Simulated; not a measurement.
# The crystal structure of Pb₂Bi₂Se₅

Pb₂Bi₂Se₅ (space group P3̄m1, No. 164), a = 4.223 Å and c = 16.595 Å. Cell and atoms were relaxed with PBE with D3(BJ) dispersion.

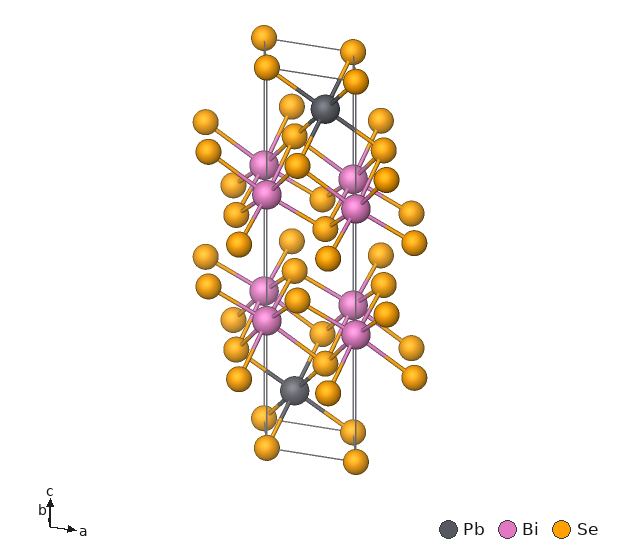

The frame is the conventional cell. Atoms beyond the cell are drawn where they complete the neighbours of those inside.

Each Pb has six Se neighbours, 3.04–3.05 Å away, at the corners of an octahedron. Each Bi has six Se neighbours, three at 2.87 Å and three at 3.09 Å, at the corners of a distorted octahedron. The PbSe₆ octahedra share edges and corners with one another. The BiSe₆ octahedra share edges with one another. The bonds drawn link the atoms into layers; none run from one layer to the next.

The conventional cell holds 1 formula unit in 256.3 Å³, which makes a density of 7.95 g/cm³. The structure is taken as given: this run doesn't tell whether it is the form that the compound takes at room conditions.

Run time: 60 s on 4 threads of Arm Neoverse V1, shared host (cell relaxation, PBE+D3(BJ), Bi2Pb2Se5, 9 atoms, k-mesh 9×9×2, cutoff 420 eV).
